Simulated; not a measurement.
# Soft modes of Si

Si in the tetragonal space group I4/mmm; a = 3.271 Å and c = 2.610 Å. Frequencies computed with LDA by density-functional perturbation theory on 4 × 4 × 4 wavevectors (a plane-wave cutoff of 420 eV and 20 × 20 × 20 k-points), at the computed lattice constants.

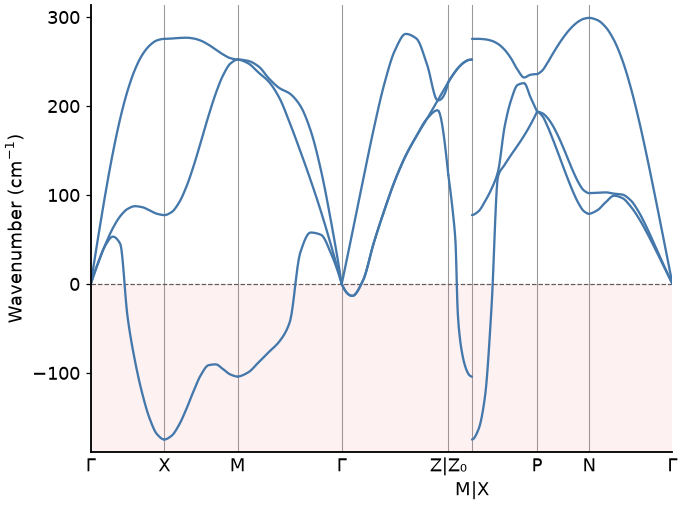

What lies below zero in the plot are imaginary frequencies. Two branches dip below zero; the softest mode has 175i cm⁻¹, at X. In the harmonic approximation the energy therefore falls when the atoms are displaced along that mode, so this structure of Si isn't a minimum of the energy with LDA. Interpolated over the whole Brillouin zone, roughly 5 % of the modes are imaginary. Vibrations at finite temperature, which this calculation leaves out, can still hold such a structure together.

This is not the usual form of Si, which has the space group Fd3̄m.

Run time: 2 min on 4 threads of Arm Neoverse V1, shared host (DFPT phonons, LDA, Si, 1 atom, k-mesh 20×20×20, cutoff 420 eV, q-mesh 4×4×4).
